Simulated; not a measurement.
# How the atoms sit in CsHgBr₃

CsHgBr₃ in the cubic space group Pm3̄m; a = 5.533 Å. The picture shows the structure after relaxing cell and atoms with PBEsol.

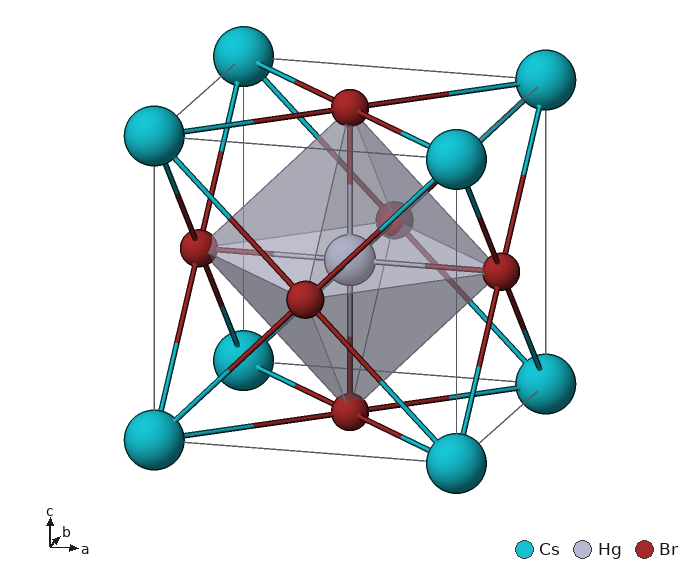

The Hg atoms sit inside the shaded polyhedra. The frame is the conventional cell.

Each Cs has twelve Br neighbours, 3.91 Å away, at the corners of a regular cuboctahedron. Around each Hg lie six Br, at the corners of a regular octahedron, 2.77 Å away. The CsBr₁₂ cuboctahedra share faces and corners with one another. The HgBr₆ octahedra share corners with one another. Each Br is bound to four Cs and two Hg. Taken together, the bonds run through the whole crystal in three dimensions.

With 1 formula unit in a cell of 169.4 Å³ the density is 5.62 g/cm³.

Measured cost: 4.7 s on 4 threads of Arm Neoverse V2, shared host (cell relaxation, PBEsol, CsHgBr3, 5 atoms, k-mesh 6×6×6, cutoff 420 eV).
